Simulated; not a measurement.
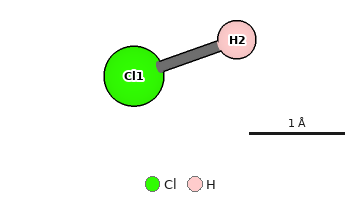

The structure as given in the input (ball-and-stick view, seen at a tilt; atoms are numbered from 1 in the order of the input).

## HCl: geometry relaxation

System: HCl.
Method: RKS PBE0-D4/def2-TZVP.

Figures and captions count atoms from 1; the log counts them from 0 in places.

**Input**
```yaml
crystal:
  periodic: [false, false, false]
  atoms:
    - {symbol: Cl, position_ang: [-1.895147, 1.205730, -0.900481]}
    - {symbol: H, position_ang: [-2.610108, 0.820195, 0.098670]}
basis:
  gaussian: {orbitals: def2-TZVP}
hamiltonian: {xc: pbe0, dispersion: d4}
relax: {f_tol: 0.005, max_steps: 200}
```

Command:
```bash
dft run in.yaml --threads 8 --pin off --events-out ev --progress --plain --max-ram 19148MiB
```

**What the program printed**
```
Functional definition: PBE0
  name "PBE0"
  cite "Adamo & Barone, J. Chem. Phys. 110, 6158 (1999) doi:10.1063/1.478522"
  cite "Perdew, Burke & Ernzerhof, Phys. Rev. Lett. 77, 3865 (1996) doi:10.1103/PhysRevLett.77.3865"
  parent pbe
  parameter a = 0.25
  parameter kappa = 0.804
  parameter beta = 0.06672455060314922
  exchange = (1 - a)*pbe_x(kappa = kappa, mu = beta*pi^2/3) + a*exact_x
  correlation = pbe_c(beta = beta)
312 factors; their error is unknown
mean field evaluation 1: about -12535.0580 eV, gradient 9.4e0 eV
mean field evaluation 2: about -12535.1377 eV, gradient 8.7e0 eV
mean field evaluation 4: about -12535.2766 eV, gradient 2.2e-1 eV
mean field evaluation 8: about -12535.3152 eV, gradient 5.8e-4 eV
mean field -12535.31521600 eV, -460.6643374462 hartree, gradient 4.2e-5 eV, S^2 0.000000; 0 other end points of the search recorded, 0 dependent functions left out
the calculation of the forces begins
reference -12535.31523139 eV, -460.6643380118 hartree; 9, 9 occupied and 34, 34 virtual orbitals, 312 factors
relax step   1: F+E_penalty+E_count = -12535.31980084 eV  Δ(F+E_penalty+E_count) = +0.000e0 eV  max|allowed force component| = 2.160e-1 eV/Å  Δτ_max = 0.0000 Å  (21 SCF iters, accepted)
these checks for a lower state are left out or cut short: starts, cluster_reference, orbital_swaps, neighbouring_geometries, increment
312 factors; their error is unknown
mean field evaluation 16: about -12535.3163 eV, gradient 9.5e-6 eV
mean field -12535.31625362 eV, -460.6643755779 hartree, gradient 9.8e-6 eV, S^2 0.000000; 0 other end points of the search recorded, 0 dependent functions left out
the calculation of the forces begins
reference -12535.31626898 eV, -460.6643761425 hartree; 9, 9 occupied and 34, 34 virtual orbitals, 312 factors
relax step   2: F+E_penalty+E_count = -12535.32083433 eV  Δ(F+E_penalty+E_count) = -1.033e-3 eV  max|allowed force component| = 8.816e-2 eV/Å  Δτ_max = 0.0026 Å  (25 SCF iters, accepted)
these checks for a lower state are left out or cut short: starts, cluster_reference, orbital_swaps, neighbouring_geometries, increment
312 factors; their error is unknown
mean field -12535.31645840 eV, -460.6643831037 hartree, gradient 1.0e-5 eV, S^2 0.000000; 0 other end points of the search recorded, 0 dependent functions left out
the calculation of the forces begins
reference -12535.31647375 eV, -460.6643836676 hartree; 9, 9 occupied and 34, 34 virtual orbitals, 312 factors
relax step   3: F+E_penalty+E_count = -12535.32103627 eV  Δ(F+E_penalty+E_count) = -2.019e-4 eV  max|allowed force component| = 1.280e-3 eV/Å  Δτ_max = 0.0018 Å  (25 SCF iters, accepted)
312 factors; their error is unknown
mean field evaluation 32: about -12535.1426 eV, gradient 8.7e0 eV
```

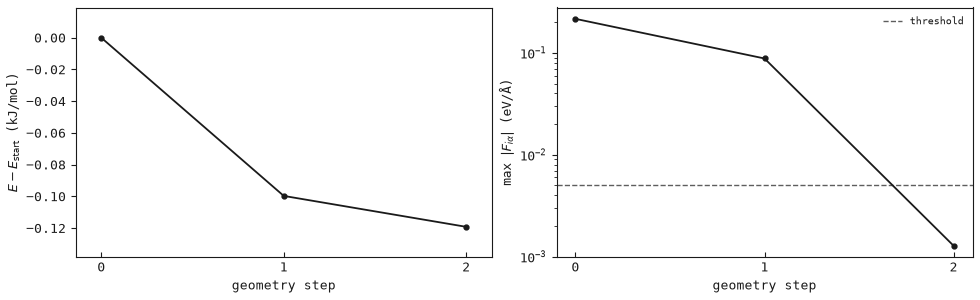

Progress of the relaxation, step by step (the first geometry is step 0 here and step 1 in the log). Over 2 geometry steps the energy falls by 0.12 kJ/mol. The largest force component goes from 0.22 to 0.0013 eV/Å. The largest moves after the best rigid fit, 0.004 Å, are those of Cl1 and H2. Largest moves by element: H 0.004 Å, Cl 0.004 Å. Among the contacts that change: Cl1–H2 1.288 → 1.279 Å. (Atoms are counted from 1 in the order of the input.)

```
mean field -12535.31645840 eV, -460.6643831037 hartree, gradient 1.0e-5 eV, S^2 0.000000; 1 other end points of the search recorded, 0 dependent functions left out
the calculation of the forces begins
reference -12535.31647375 eV, -460.6643836676 hartree; 9, 9 occupied and 34, 34 virtual orbitals, 312 factors
Total energy: -12535.32105162 eV, -460.6645519011 hartree
Atom 0 at    -1.897606     1.204404    -0.897045 Å, force     0.000916     0.000494    -0.001280 eV/Å
Atom 1 at    -2.607649     0.821521     0.095234 Å, force    -0.000916    -0.000494     0.001280 eV/Å
Dipole moment:    -0.145807    -0.078625     0.203763 e Å
```

**Trajectory as extended XYZ (Å, eV, eV/Å), 3 frames, from step=1 to step=3**
```
2
Properties=species:S:1:pos:R:3:forces:R:3 step=1 energy=-12535.31980
Cl   -1.8951    1.2057   -0.9005   -0.1545  -0.0833   0.2160
H    -2.6101    0.8202    0.0987    0.1545   0.0833  -0.2160
2
Properties=species:S:1:pos:R:3:forces:R:3 step=2 energy=-12535.32083
Cl   -1.8966    1.2049   -0.8984   -0.0631  -0.0340   0.0882
H    -2.6086    0.8210    0.0966    0.0631   0.0340  -0.0882
2
Properties=species:S:1:pos:R:3:forces:R:3 step=3 energy=-12535.32104
Cl   -1.8976    1.2044   -0.8970    0.0009   0.0005  -0.0013
H    -2.6076    0.8215    0.0952   -0.0009  -0.0005   0.0013
```

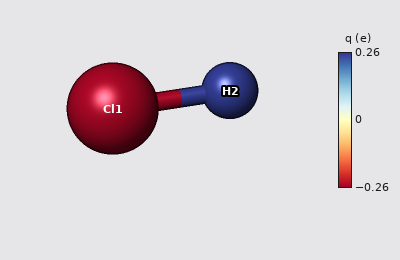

Mulliken charges, as the colour of each atom (ball-and-stick view, seen at a tilt; atoms are numbered from 1 in the order of the input; Mulliken charges depend strongly on the basis). By element: Cl −0.25 and H +0.25 e.

**Key numbers**

- outcome: converged
- total energy: −12535.3211 eV
- mean-field energy: −12535.3165 eV
- dispersion energy: −0.0046 eV
- SCF solution under orbital rotations: stable
- largest force (length of the vector) at the end: 0.002 eV/Å
- dipole moment: 1.26 D
- hardware: 8 threads of Intel Xeon @ 2.50GHz, 180 GiB of memory available, shared host
- wall time: 1.2 s (CPU time 3.6 s)
- peak memory: 0.57 GiB
